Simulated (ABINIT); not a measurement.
# Bands of BaTiO₃ along high-symmetry lines

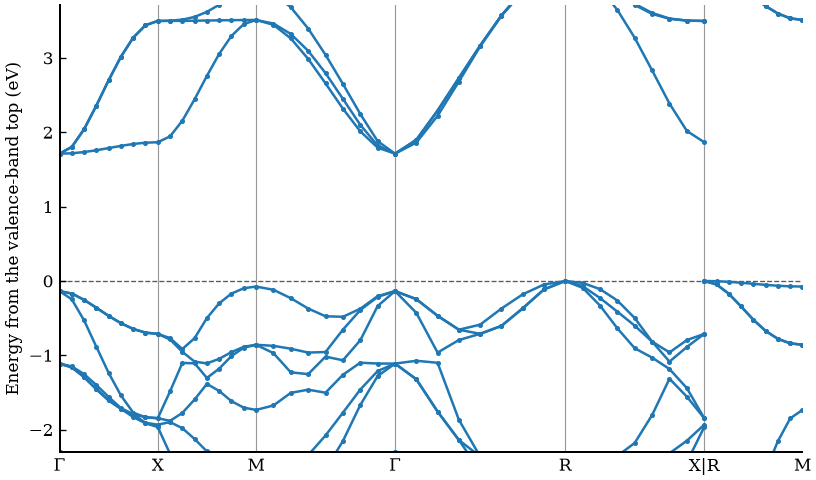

BaTiO₃, cubic, space group Pm3̄m (No. 221); a = 4.006 Å. The bands below were calculated in ABINIT with the LDA functional (a plane-wave cutoff of 1034 eV). Dots are the computed points. Zero is the top of the valence band.

Along this path the valence-band top lies at R and the conduction-band bottom at Γ. That makes an indirect gap of 1.71 eV. Vertical transitions start at 1.85 eV, at Γ. LDA as a rule gives too small a gap, so the measured one is probably larger. Spin–orbit coupling isn't included.

Measured cost of this study's runs, whether or not they are used above (ABINIT, LDA, BaTiO3, 5 atoms, cutoff 38 Ha), all on 8 MPI ranks of Arm Neoverse V1, shared host:

| run | k-mesh | wall time |
| --- | --- | --- |
| SCF | 6×6×6 | 24 s |
| bands | – | 24 s |

Each time is that of one step. Some steps read the files of earlier runs, which need not all be listed here.
